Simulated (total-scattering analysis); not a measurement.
# From S(Q) to G(r): range and window, shown on liquid Ni

600 atoms of liquid Ni at 2120 K were simulated by classical molecular dynamics, EAM universal-3 functions (Foiles, Baskes and Daw, Phys. Rev. B 33, 7983 (1986)). The density is 7.28 g/cm³. All curves are averages over 8.0 ps. How it was made: 600 atoms placed at random at 7.86 g/cm³, melted at 2330 K for 8 ps, cooled at 100 K/ps.

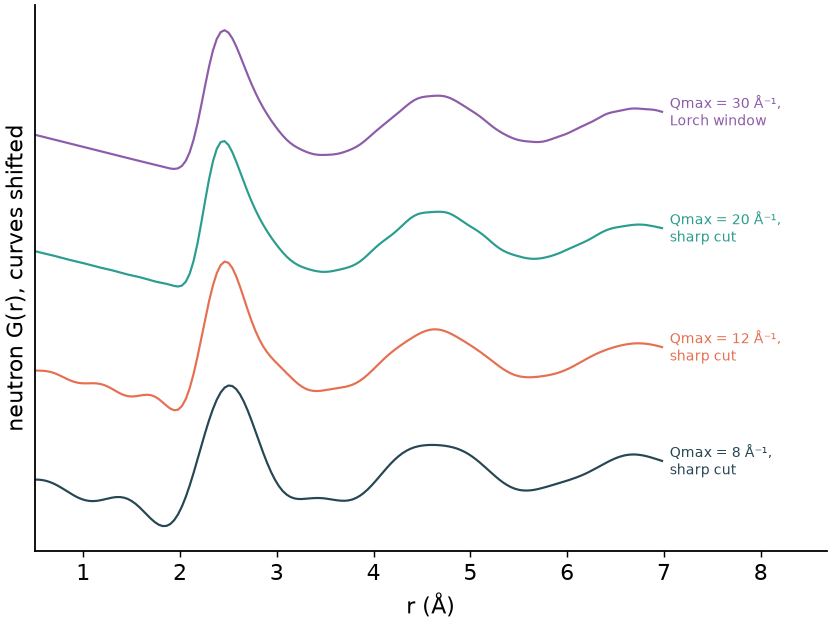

G(r) is the sine transform of Q(S(Q) − 1), and S(Q) is only known up to some Qmax. With a sharp cut and a larger Qmax narrow peaks get sharper: the one at 2.46 Å rises from 3.3 Å⁻² at 8 Å⁻¹ to 3.8 Å⁻² at 20 Å⁻¹.

Run time: 6.9 s on 1 thread of Arm Neoverse V2, shared host (LAMMPS, dynamics of 12655 steps in all, Ni, 600 atoms).
